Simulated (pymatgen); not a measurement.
# Diffraction lines of RuB₂

RuB₂ is orthorhombic, space group Pmmn (No. 59). What is shown is a simulation from the crystal structure: Cu Kα₁ radiation (1.5406 Å), from 10° to 55°, kinematic theory, B factors of 1.1 to 2.0 Å². Lines under 1 % of the strongest are left out.

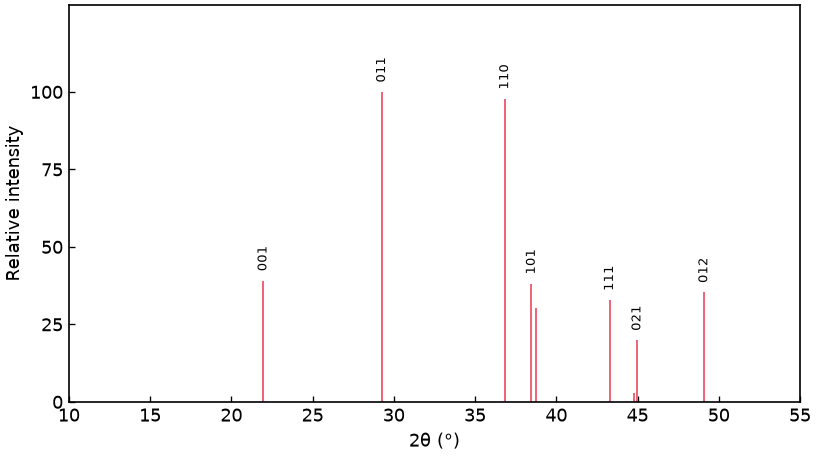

## Read from the plot

1. Which spacing of lattice planes gives the strongest line?
2. Where would the line at 36.83° stand with Cr Kα radiation (2.291 Å)?

## Answers

1. d = λ / (2 sin θ) = 1.5406 / (2 × sin 14.625°) = 3.051 Å; the planes are (011).
2. The spacing stays at 2.438 Å, so sin θ = 2.291 / (2 × 2.438) = 0.4699 and 2θ = 56.0°.

Measured cost: 2.1 s on 1 thread of Arm Neoverse N1, shared host (pymatgen, X-ray powder pattern, B2Ru).
